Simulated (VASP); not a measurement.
# Density of states of WS₂

Tungstenite (WS₂), hexagonal, space group P6₃/mmc (No. 194), with a = 3.143 Å and c = 12.669 Å. A PBEsol calculation by VASP (10 × 10 × 3 k-points). The cell was relaxed with PBEsol. Zero is the top of the valence band.

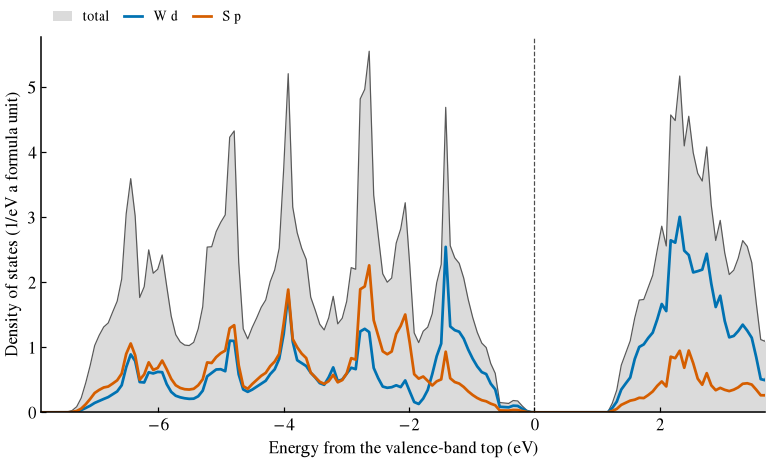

On the mesh of the run the filled and the empty states are 1.19 eV apart. A run along a band path gives 1.11 eV. The filled states reach without a break from zero down to about −7.4 eV and hold 14 electrons a formula unit; taken together they are a mix of S p (35 %) and W d (30 %). The uppermost eV alone is mostly W d (about 60 %), then S p (20 %). The run's other 4 electrons a formula unit lie deeper. In the first eV above the gap the states are mostly W d (about 55 %), then S p (15 %). Gaps from PBEsol tend to be too small. The curves by orbital and the shares of the total count only what lies inside spheres round the atoms; the rest lies between them. Spin–orbit coupling is left out.

The run (VASP, SCF and DOS, PBEsol, WS2, 6 atoms, k-mesh 10×10×3, cutoff 400 eV) took 11 s on 4 MPI ranks of Intel Xeon 6975P-C (Granite Rapids), shared host.
